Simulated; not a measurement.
CF$_{4}$: geometry relaxation

The run: geometry relaxation of CF$_{4}$. Method and program: RKS PBE0-D4/def2-TZVP.

Figures and captions count atoms from 1; the log counts them from 0 in places.

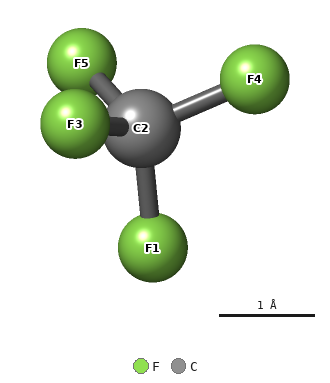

The input geometry (ball-and-stick view, seen at a tilt; atoms are numbered from 1 in the order of the input).

Input file
```yaml
crystal:
  periodic: [false, false, false]
  atoms:
    - {symbol: F, position_ang: [0.444696, -1.095317, 0.729954]}
    - {symbol: C, position_ang: [-0.003416, 0.112653, 1.006302]}
    - {symbol: F, position_ang: [-0.021106, 0.286156, 2.312970]}
    - {symbol: F, position_ang: [0.786956, 1.011829, 0.455116]}
    - {symbol: F, position_ang: [-1.224472, 0.248731, 0.529247]}
basis:
  gaussian: {orbitals: def2-TZVP}
hamiltonian: {xc: pbe0, dispersion: d4}
relax: {f_tol: 0.005, max_steps: 200}
```

Command:
```bash
dft run in.yaml --threads 4 --pin off --events-out ev --progress --plain --max-ram 9574MiB
```

Log
```
Functional definition: PBE0
  name "PBE0"
  cite "Adamo & Barone, J. Chem. Phys. 110, 6158 (1999) doi:10.1063/1.478522"
  cite "Perdew, Burke & Ernzerhof, Phys. Rev. Lett. 77, 3865 (1996) doi:10.1103/PhysRevLett.77.3865"
  parent pbe
  parameter a = 0.25
  parameter kappa = 0.804
  parameter beta = 0.06672455060314922
  exchange = (1 - a)*pbe_x(kappa = kappa, mu = beta*pi^2/3) + a*exact_x
  correlation = pbe_c(beta = beta)
804 factors; their error is unknown
mean field evaluation 1: about -11896.1207 eV, gradient 4.6e1 eV
mean field evaluation 2: about -11893.7089 eV, gradient 6.4e1 eV
mean field evaluation 4: about -11898.7664 eV, gradient 7.5e-1 eV
mean field evaluation 8: about -11898.8117 eV, gradient 3.0e-3 eV
mean field -11898.81170359 eV, -437.2732648025 hartree, gradient 5.0e-6 eV, S^2 0.000000; 0 other end points of the search recorded, 0 dependent functions left out
the calculation of the forces begins
reference -11898.81171589 eV, -437.2732652548 hartree; 21, 21 occupied and 134, 134 virtual orbitals, 804 factors
relax step   1: F+E_penalty+E_count = -11898.85988543 eV  Δ(F+E_penalty+E_count) = +0.000e0 eV  max|allowed force component| = 2.378e-2 eV/Å  Δτ_max = 0.0000 Å  (23 SCF iters, accepted)
these checks for a lower state are left out or cut short: starts, cluster_reference, orbital_swaps, neighbouring_geometries, increment
804 factors; their error is unknown
mean field evaluation 16: about -11898.7672 eV, gradient 8.4e-5 eV
mean field -11898.81171007 eV, -437.2732650408 hartree, gradient 1.3e-5 eV, S^2 0.000000; 0 other end points of the search recorded, 0 dependent functions left out
the calculation of the forces begins
reference -11898.81172238 eV, -437.2732654931 hartree; 21, 21 occupied and 134, 134 virtual orbitals, 804 factors
relax step   2: F+E_penalty+E_count = -11898.85989193 eV  Δ(F+E_penalty+E_count) = -6.499e-6 eV  max|allowed force component| = 1.242e-2 eV/Å  Δτ_max = 0.0002 Å  (30 SCF iters, accepted)
these checks for a lower state are left out or cut short: starts, cluster_reference, orbital_swaps, neighbouring_geometries, increment
804 factors; their error is unknown
mean field -11898.81171191 eV, -437.2732651084 hartree, gradient 1.3e-5 eV, S^2 0.000000; 0 other end points of the search recorded, 0 dependent functions left out
the calculation of the forces begins
reference -11898.81172422 eV, -437.2732655607 hartree; 21, 21 occupied and 134, 134 virtual orbitals, 804 factors
relax step   3: F+E_penalty+E_count = -11898.85989379 eV  Δ(F+E_penalty+E_count) = -1.861e-6 eV  max|allowed force component| = 2.786e-4 eV/Å  Δτ_max = 0.0002 Å  (30 SCF iters, accepted)
804 factors; their error is unknown
mean field evaluation 32: about -11898.8117 eV, gradient 7.6e-5 eV
```

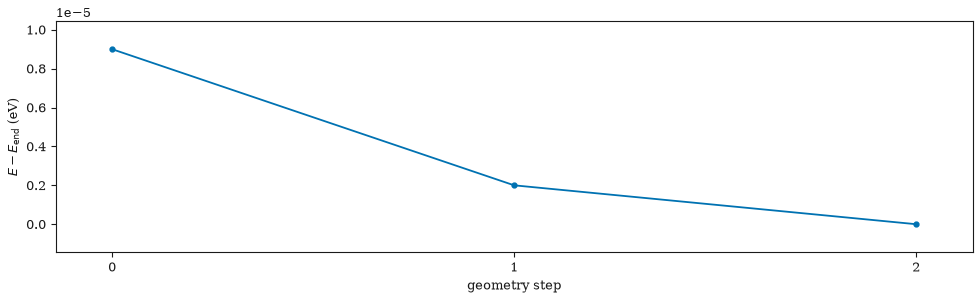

Progress of the relaxation, step by step (the first geometry is step 0 here and step 1 in the log). No atom moves by more than 0.005 Å after the best rigid fit. Over 2 geometry steps the energy falls by next to nothing (0.0 eV). The largest force component goes from 0.024 to 0.00028 eV/Å.

```
mean field -11898.81171191 eV, -437.2732651084 hartree, gradient 1.3e-5 eV, S^2 0.000000; 1 other end points of the search recorded, 0 dependent functions left out
the calculation of the forces begins
reference -11898.81172422 eV, -437.2732655607 hartree; 21, 21 occupied and 134, 134 virtual orbitals, 804 factors
Total energy: -11898.85990610 eV, -437.2750362121 hartree
Atom 0 at     0.444672    -1.095295     0.729801 Å, force     0.000101    -0.000279     0.000010 eV/Å
Atom 1 at    -0.003469     0.112811     1.006720 Å, force    -0.000019     0.000035    -0.000021 eV/Å
Atom 2 at    -0.021073     0.286107     2.313130 Å, force    -0.000009     0.000021     0.000007 eV/Å
Atom 3 at     0.786808     1.011709     0.454914 Å, force     0.000066     0.000156    -0.000004 eV/Å
Atom 4 at    -1.224280     0.248721     0.529025 Å, force    -0.000139     0.000066     0.000009 eV/Å
Dipole moment:     0.000001    -0.000001     0.000001 e Å
```

Trajectory as extended XYZ (Å, eV, eV/Å), 3 frames, from step=1 to step=3
```
5
Properties=species:S:1:pos:R:3:forces:R:3 step=1 energy=-11898.85988
F     0.4447   -1.0953    0.7300    0.0015  -0.0049  -0.0071
C    -0.0034    0.1127    1.0063   -0.0044   0.0118   0.0238
F    -0.0211    0.2862    2.3130    0.0007  -0.0020  -0.0041
F     0.7870    1.0118    0.4551   -0.0025  -0.0035  -0.0062
F    -1.2245    0.2487    0.5292    0.0046  -0.0014  -0.0064
5
Properties=species:S:1:pos:R:3:forces:R:3 step=2 energy=-11898.85989
F     0.4447   -1.0953    0.7298    0.0014  -0.0042  -0.0027
C    -0.0034    0.1127    1.0065   -0.0026   0.0069   0.0124
F    -0.0211    0.2861    2.3131    0.0005  -0.0015  -0.0050
F     0.7869    1.0117    0.4550   -0.0005  -0.0008  -0.0024
F    -1.2243    0.2487    0.5291    0.0012  -0.0004  -0.0024
5
Properties=species:S:1:pos:R:3:forces:R:3 step=3 energy=-11898.85989
F     0.4447   -1.0953    0.7298    0.0001  -0.0003   0.0000
C    -0.0035    0.1128    1.0067    0.0000   0.0000   0.0000
F    -0.0211    0.2861    2.3131    0.0000   0.0000   0.0000
F     0.7868    1.0117    0.4549    0.0001   0.0002   0.0000
F    -1.2243    0.2487    0.5290   -0.0001   0.0001   0.0000
```

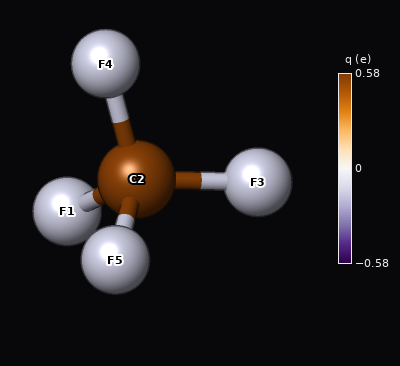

Mulliken charges, as the colour of each atom (ball-and-stick view, seen at a tilt; atoms are numbered from 1 in the order of the input; Mulliken charges depend strongly on the basis). By element: F −0.14 and C +0.55 e.

Key numbers

| quantity | value |
| --- | --- |
| outcome | converged |
| total energy | −11898.8599 eV |
| mean-field energy | −11898.8117 eV |
| dispersion energy | −0.0482 eV |
| SCF solution under orbital rotations | stable |
| largest force (length of the vector) at the end | under 0.001 eV/Å |
| dipole moment | 0.00 D |
| hardware | 4 threads of AMD EPYC, 15 GiB of memory available, shared host |
| wall time | 2.1 s (CPU time 7.4 s) |
| peak memory | 0.45 GiB |
